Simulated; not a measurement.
# How Ag expands on heating

Silver (Ag, space group Fm3̄m, No. 225), with a = 4.002 Å. Computed with LDA phonons from the program in the quasi-harmonic approximation.

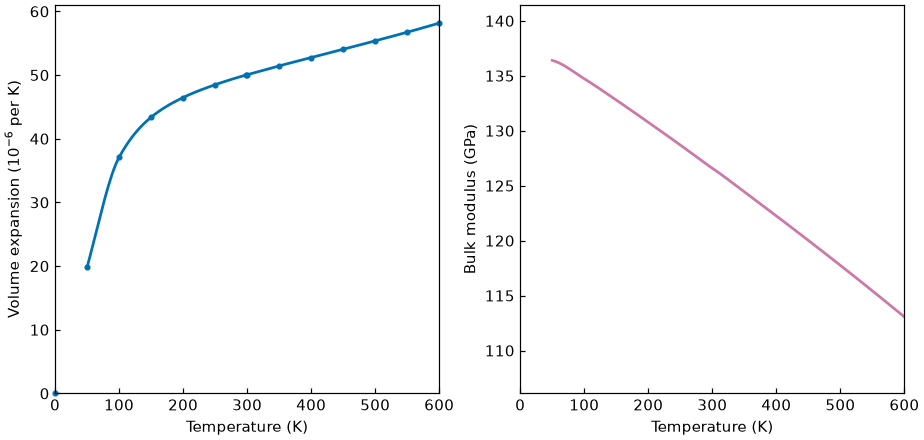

At 300 K the volume grows by 50.0 × 10⁻⁶ per kelvin, which is 16.7 × 10⁻⁶ for a length. The bulk modulus falls from 137 GPa near 0 K to 113 GPa at 600 K. The quasi-harmonic approximation behind this lets the phonons depend on the volume and on nothing else, which fails near melting.

Measured cost: 18 min on 8 threads of Arm Neoverse V1, shared host (DFPT phonons and thermal expansion, LDA, Ag, 1 atom, k-mesh 20×20×20, cutoff 487.2 eV, q-mesh 4×4×4).
